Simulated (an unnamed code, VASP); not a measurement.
## Cross-check of CuO (Tenorite) between VASP and the unnamed code

Wanted: the spread between two codes on one cell, functional and k mesh.

Method: plane waves, with VASP 6.6.1 beside it; single point at PBEsol and single point at LDA, in the unnamed code.

## 1. Starting point

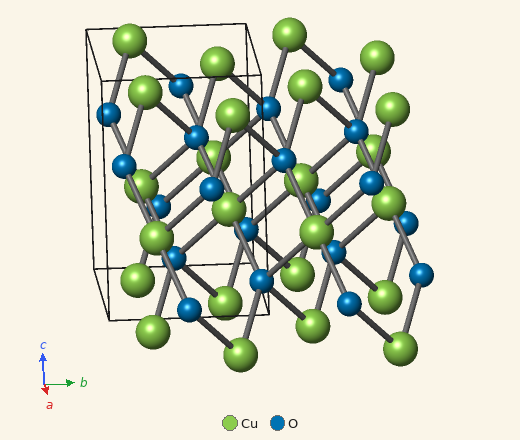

Start, viewed slightly off an axis; copper green, oxygen blue. 2×2×1 cells are drawn. This picture shows the conventional cell, with its axes. Some periodic images of atoms are drawn too.

## 2. The unnamed code: single point, PBEsol

The unnamed code runs on its default PAW (the set named soft_2) files.

With cell and atoms fixed, the geometry can't cause a difference; cores, projectors, grids and the points listed under the comparison can.

File input.yaml:

```yaml
crystal:
  lattice:
    - [2.34165, -1.7104, 0.0]
    - [2.34165, 1.7104, 0.0]
    - [-0.8525105176, 0.0, 5.0580599223]
  atoms:
    - { symbol: Cu, position: [0.5, 0.0, 0.5], spin: 0.6 }
    - { symbol: Cu, position: [0.0, 0.5, 0.0], spin: -0.6 }
    - { symbol: O, position: [0.4179, 0.5821, 0.75] }
    - { symbol: O, position: [0.5821, 0.4179, 0.25] }
hamiltonian:
  xc: pbesol
  pseudopotentials: { kind: paw }
magnetization:
  spin_polarized: true
kpoints:
  mp_grid: { grid: [8, 8, 4] }
scf:
  occupations: { method: gaussian, width: 0.05 }
  n_extra_bands: 7
output:
  forces: true
  stress: true
  eigenvalues: true
```

Run with:

```sh
dft run input.yaml --threads 2 --pin off --max-ram 4608MiB --backend cpu --events-out ev --progress --plain --runs-dir out
```

Numbers of over 12 decimals in the logs are rounded to 6 here.

Log:

```text
scf.n_extra_bands = 7 over 25 filled bands (N_el = 50.0): the run solves 32 bands
Engine: dft, aarch64-unknown-linux-gnu
Pseudopotentials: kind: paw
Pseudopotential: Cu, paw, valence charge 19, recommended cutoff 420 eV (normal), Cu.paw
Pseudopotential: O, paw, valence charge 6, recommended cutoff 420 eV (normal), O.paw
Functional definition: PBEsol
  exchange = pbesol_x
  correlation = pbesol_c
Crystal: 4 atoms, lattice volume = 40.517 Å³
Basis set: ecut = 420 eV, 787 PW (Γ), exchange–correlation on 40×40×72 points (8 copies of the dense FFT grid, shifted against one another)
Bands: 32, of which v1, the nominal top of the filled ones, is band 25 counted from 1 (24 counted from 0)
Symmetry: 2 space group operations
Space group: P-1 (ITA 2), of the structure as read, at distance tolerance 3.4e-5 Å
Magnetic group: BNS 15.89 (UNI 96), of the structure as read, at distance tolerance 3.4e-5 Å
k-points: 132 of 256
Non-local potential: Cu, projectors of the file, l = 0: 3, l = 1: 2, l = 2: 3, l = 3: 1
Non-local potential: O, projectors of the file, l = 0: 2, l = 1: 2, l = 2: 1
PAW form: soft (Blöchl's): semilocal exchange-correlation on the pseudo side does not see the compensation charge
PAW frozen core: Cu, regenerated for the run's functional, and the local potential with it (the file was generated under x = pbe(κ = 0.804, μ = 0.219515), c = pbe(β = 0.066725))
PAW frozen core: O, regenerated for the run's functional, and the local potential with it (the file was generated under x = pbe(κ = 0.804, μ = 0.219515), c = pbe(β = 0.066725))
PAW one-centre angular grid: Cu, 590 points (default); XC on 64 Gauss nodes
PAW one-centre angular grid: O, 110 points (default); XC on 64 Gauss nodes
Initial density: superposition of atomic densities (chi_scale 0.1, normalization cell, long waves kept (reshape's long-wave potential 0.00 eV rms))
Starting moments: Σ|m| = 1.2 μB on 2 of 4 sites
Starting magnetic order: altermagnet, d-wave, bulk spin-momentum locking; spin-degenerate plane through Γ normal to [1 -1 0] of the run's lattice
Initial wavefunctions: pseudopotential atomic-orbital guess
Functional: x = pbesol(κ = 0.804, μ = 0.123457), c = pbesol(β = 0.046)
iter 1 solved again at ethr=9.91e-4 eV; its pass at ethr=3.10e-3 eV (dr2=4.96e-1 eV) is discarded
SCF iter   1: F=—  HF=-14296.113393 eV  |F-HF|=—  |Δ(HF+E_count)|=         —  Δρ=5.55e-2 (↑5.55e-2 ↓5.55e-2)  dr2=4.99e-1  dr2_m=7.70e-1  M=0.000 μB ∫|m|=0.402 μB  β_m=0.30  ethr=9.91e-4  ⟨swp⟩=1.7  Hψ=40527  notcnv=0
preconditioner: auto → Kerker (q_TF=auto, 2.826 Å⁻¹)  [metal: Δε(μ)=0.008 eV  Ē_g=13.213 eV  σ=0.050 eV  W_gap=0.09  n_scr=20 (ndim 8)  ℏωp=34.0 eV  f_vac=0.000  D(μ)=2.40/eV (n_scr^D=26)]
spin=Collinear: Kerker preconditioning applied to the charge; magnetization (m = ρ↑ − ρ↓) channel mixes plain (no charge-response kernel on spin).
SCF iter   2: F=—  HF=-14296.208653 eV  |F-HF|=—  |Δ(HF+E_count)|=   9.53e-2  Δρ=3.93e-2 (↑3.93e-2 ↓3.93e-2)  dr2=2.18e-1  dr2_m=3.74e-1  M=0.000 μB ∫|m|=0.413 μB  β_m=0.30  ethr=9.91e-4  ⟨swp⟩=2.0  Hψ=10294  notcnv=0
SCF iter   3: F=—  HF=-14296.317976 eV  |F-HF|=—  |Δ(HF+E_count)|=   1.09e-1  Δρ=2.74e-2 (↑2.74e-2 ↓2.74e-2)  dr2=9.66e-2  dr2_m=2.00e-1  M=0.000 μB ∫|m|=0.400 μB  β_m=0.30  ethr=4.35e-4  ⟨swp⟩=3.0  Hψ=15422  notcnv=0  defer=490
SCF iter   4: F=—  HF=-14296.394038 eV  |F-HF|=—  |Δ(HF+E_count)|=   7.61e-2  Δρ=1.77e-2 (↑1.77e-2 ↓1.77e-2)  dr2=2.98e-2  dr2_m=1.07e-1  M=0.000 μB ∫|m|=0.389 μB  β_m=0.30  ethr=1.93e-4  ⟨swp⟩=2.0  Hψ=12516  notcnv=0  defer=490
SCF iter   5: F=—  HF=-14296.393638 eV  |F-HF|=—  |Δ(HF+E_count)|=   4.00e-4  Δρ=1.34e-2 (↑1.34e-2 ↓1.34e-2)  dr2=6.04e-3  dr2_m=6.49e-2  M=0.000 μB ∫|m|=0.367 μB  β_m=0.30  ethr=5.96e-5  ⟨swp⟩=1.8  Hψ=8264  notcnv=0  defer=490
SCF iter   6: F=—  HF=-14296.396562 eV  |F-HF|=—  |Δ(HF+E_count)|=   2.92e-3  Δρ=1.06e-2 (↑1.06e-2 ↓1.06e-2)  dr2=7.54e-4  dr2_m=4.16e-2  M=0.000 μB ∫|m|=0.344 μB  β_m=0.30  ethr=1.21e-5  ⟨swp⟩=2.0  Hψ=13318  notcnv=0  defer=490
SCF iter   7: F=—  HF=-14296.399514 eV  |F-HF|=—  |Δ(HF+E_count)|=   2.95e-3  Δρ=8.50e-3 (↑8.49e-3 ↓8.50e-3)  dr2=1.39e-3  dr2_m=2.62e-2  M=-0.000 μB ∫|m|=0.327 μB  β_m=0.30  ethr=1.51e-6  ⟨swp⟩=2.6  Hψ=13645  notcnv=0  defer=488
SCF iter   8: F=—  HF=-14296.400775 eV  |F-HF|=—  |Δ(HF+E_count)|=   1.26e-3  Δρ=6.71e-3 (↑6.71e-3 ↓6.55e-3)  dr2=3.84e-4  dr2_m=1.62e-2  M=0.000 μB ∫|m|=0.314 μB  β_m=0.30  ethr=1.51e-6  ⟨swp⟩=2.0  Hψ=11897  notcnv=0  defer=488
Mixer restart at iter 8: flushing history
spin-set hold released at iteration 8 (site moments contracting): the magnetisation degrees of freedom join the quasi-Newton model from the next iteration; the mixer history was flushed
[...]
SCF iter  13: F=—  HF=-14296.405277 eV  |F-HF|=—  |Δ(HF+E_count)|=   5.22e-4  Δρ=8.29e-4 (↑6.13e-4 ↓8.29e-4)  dr2=2.09e-5  dr2_m=1.91e-4  M=0.000 μB ∫|m|=0.147 μB  β_m=0.42  ethr=1.69e-7  ⟨swp⟩=2.0  Hψ=14701  notcnv=0  defer=488
SCF iter  14: F=—  HF=-14296.405716 eV  |F-HF|=—  |Δ(HF+E_count)|=   4.39e-4  Δρ=4.14e-4 (↑4.09e-4 ↓4.14e-4)  dr2=6.84e-6  dr2_m=5.98e-5  M=0.000 μB ∫|m|=0.098 μB  β_m=0.82  ethr=4.19e-8  ⟨swp⟩=2.0  Hψ=14630  notcnv=0  defer=488
SCF iter  15: F=—  HF=-14296.406001 eV  |F-HF|=—  |Δ(HF+E_count)|=   2.85e-4  Δρ=2.88e-4 (↑2.88e-4 ↓2.57e-4)  dr2=3.44e-5  dr2_m=1.44e-5  M=0.000 μB ∫|m|=0.036 μB  β_m=0.91  ethr=1.37e-8  ⟨swp⟩=3.2  Hψ=17763  notcnv=0  defer=488
SCF iter  16: F=—  HF=-14296.406038 eV  |F-HF|=—  |Δ(HF+E_count)|=   3.61e-5  Δρ=8.06e-5 (↑7.85e-5 ↓8.06e-5)  dr2=8.08e-6  dr2_m=1.64e-7  M=0.000 μB ∫|m|=0.004 μB  β_m=0.90  ethr=1.37e-8  ⟨swp⟩=2.0  Hψ=14853  notcnv=0  defer=486
SCF iter  17: F=—  HF=-14296.406037 eV  |F-HF|=—  |Δ(HF+E_count)|=   7.42e-7  Δρ=1.35e-5 (↑1.35e-5 ↓1.35e-5)  dr2=1.32e-7  dr2_m=1.66e-8  M=0.000 μB ∫|m|=0.000 μB  β_m=0.95  ethr=1.37e-8  ⟨swp⟩=2.0  Hψ=10786  notcnv=0  defer=486
SCF iter  18: F=—  HF=-14296.406037 eV  |F-HF|=—  |Δ(HF+E_count)|=   6.20e-8  Δρ=8.25e-6 (↑6.80e-6 ↓8.25e-6)  dr2=3.56e-8  dr2_m=6.76e-9  M=0.000 μB ∫|m|=0.001 μB  β_m=0.98  ethr=2.00e-10  ⟨swp⟩=7.2  Hψ=29002  notcnv=0
SCF iter  19: F=—  HF=-14296.406037 eV  |F-HF|=—  |Δ(HF+E_count)|=   1.12e-8  Δρ=5.01e-6 (↑5.01e-6 ↓4.15e-6)  dr2=2.43e-8  dr2_m=2.15e-10  M=0.000 μB ∫|m|=0.000 μB  β_m=0.99  ethr=7.13e-11  ⟨swp⟩=3.3  Hψ=23744  notcnv=0
SCF iter  20: F=—  HF=-14296.406037 eV  |F-HF|=—  |Δ(HF+E_count)|=  9.31e-10  Δρ=3.31e-6 (↑3.31e-6 ↓2.14e-6)  dr2=9.06e-9  dr2_m=2.20e-10  M=0.000 μB ∫|m|=0.000 μB  β_m=0.92  ethr=4.87e-11  ⟨swp⟩=3.1  Hψ=21393  notcnv=0
SCF iter  21: F=—  HF=-14296.406037 eV  |F-HF|=—  |Δ(HF+E_count)|=  1.18e-10  Δρ=9.77e-7 (↑7.48e-7 ↓9.77e-7)  dr2=7.53e-10  dr2_m=6.90e-11  M=0.000 μB ∫|m|=0.000 μB  β_m=0.96  ethr=1.81e-11  ⟨swp⟩=2.7  Hψ=17370  notcnv=0
SCF iter  22: F=-14296.406037 eV  HF=-14296.406037 eV  |F-HF|=2.73e-11  |Δ(HF+E_count)|=  2.73e-11  Δρ=4.82e-7 (↑2.40e-7 ↓4.82e-7)  dr2=7.38e-11  dr2_m=3.18e-11  M=0.000 μB ∫|m|=0.000 μB  ethr=1.51e-12  ⟨swp⟩=2.0  Hψ=16114  notcnv=0
SCF 1 converged in 22 iterations: F = -14296.406037 eV  dr2 = 7.38e-11
  greatest PAW one-centre occupation: 1.000 electrons in one spin orbital (limit 2), on the Cu atom at site 1 (counted from 0), in its partial waves of l = 0
WARN: the starting moments were not kept: the SCF closed with an absolute magnetisation of 3.2e-5 μB, where they sum to 1.2 μB in size (2 sites). That is at most 0.1 of that sum. Measured as dr2_m measures the in/out step, that magnetisation stands 1.1e-9 eV from none, at or under the dr2_threshold of 1.0e-7 eV: it is no larger than a step whose dr2_m would equal this threshold. The system may hold no moment; this SC [...]
SCF converged after 22 iterations
Magnetization: 0.0000 μB (25.0000 up, 25.0000 down)
Absolute magnetization: 0.0000 μB (∫|ρ↑−ρ↓|, with the PAW one-centre terms)
Spin contamination: 0.0000 ħ² per cell (⟨S²⟩ above its minimum at these occupations)
Per-site moments (μB) at R_I (Å): [(-5.468312973460766e-6, 0.804828), (1.659503833476348e-5, 0.804828), (3.0471703684262104e-6, 0.804828), (3.047170368420873e-6, 0.804828)]
Free energy (F): -14296.406037 eV
Harris-Foulkes:  -14296.406037 eV  (|F-HF|=2.73e-11)
Internal energy: -14296.403066 eV  (E = F + TS)
E sigma→0 (E₀):  -14296.404551 eV
Entropy (-TS):   -0.002971 eV (-0.743 meV/atom)
Fermi energy:    12.105420 eV
--- Per-component energies (eV) ---
  E_band       = -858.546116
  E_kinetic    = 941.458263
  E_local      = -9655.677056  (includes V_loc(G=0)·N_el)
  E_nonlocal   = 883.177932
  E_hartree    = 4176.070982
  E_xc         = -320.543076
  E_vxc        = -413.577180  (∫ρ·V_xc dr)
  E_paw        = -3555.240761  (= ΣΔE_a)
  E_vpaw       = -966.074852  (= ΣTr[D̂ρ^β])
  E_aug_tail   = 0.005490  (compensation charges beyond the density's cutoff)
  E_ewald      = -6766.137821
  E_core_change = 0.482980  (= ΣΔE_core)
  E_smearing   = -0.002971  (= −TS)
  E_closure    = -0.000000  (closes the sum)
  Σ components = -14296.406037   (vs F -14296.406037, Δ=0.00e0)
--- Forces (eV/Å), atoms counted from 1 ---
  atom   1  Cu     0.00000000     0.00000000     0.00000000
  atom   2  Cu     0.00000000     0.00000000     0.00000000
  atom   3  O     -0.00000015    -0.37710613     0.00000093
  atom   4  O      0.00000015     0.37710613    -0.00000093
  max |Σ_I F_I| component: 0.00e0 eV/Å
--- Stress (GPa, compression-positive) ---
       -3.158369       0.000002      -0.465135
        0.000002      -0.149611       0.000001
       -0.465134       0.000000      -4.741993
  P = ⅓ Tr σ = -2.6833 GPa (-26.833 kbar)
--- Band table (eV; the first three rows and the last of 264) ---
  k-point 0 ↑: bands = [... 21 lower, 9.8954, 9.9520, 10.4580, 12.3045, 13.0392, 13.7276, 17.9510, 20.1687, ... 3 higher]
  k-point 1 ↑: bands = [... 21 lower, 10.0761, 10.3096, 10.3134, 12.2521, 12.8007, 14.5159, 17.2135, 21.3390, ... 3 higher]
  k-point 2 ↑: bands = [... 21 lower, 9.8836, 10.5887, 10.5887, 12.3324, 12.3324, 15.9367, 15.9367, 23.6207, ... 3 higher]
  k-point 131 ↓: bands = [... 21 lower, 10.4534, 10.8062, 10.8062, 11.6709, 11.6709, 17.1727, 17.1727, 20.9933, ... 3 higher]
```

Run time: 36 s. Hardware: 2 threads of Arm Neoverse N1, shared host; peak memory 0.49 GiB.

The column dr2 measures how far the density is from self-consistency, as an energy; F and HF (Harris–Foulkes) agree once it is small.

The run ends at a pressure of -2.68 GPa, with forces up to 0.38 eV/Å.

(Part 1 of 3 ends here.)

[Lines on the potential files, build, host, timing and source positions are cut from VASP's logs without a mark.]

[Logs are printed without paths, hosts, clocks, repeated set-up lines and the standing remarks that a program may print on its own settings, such as how far it seeks lower states.]

[Hosts, paths, dates, database ids (printed as entryN), source tags and the programs' standing remarks are cut or masked in the printed files.]
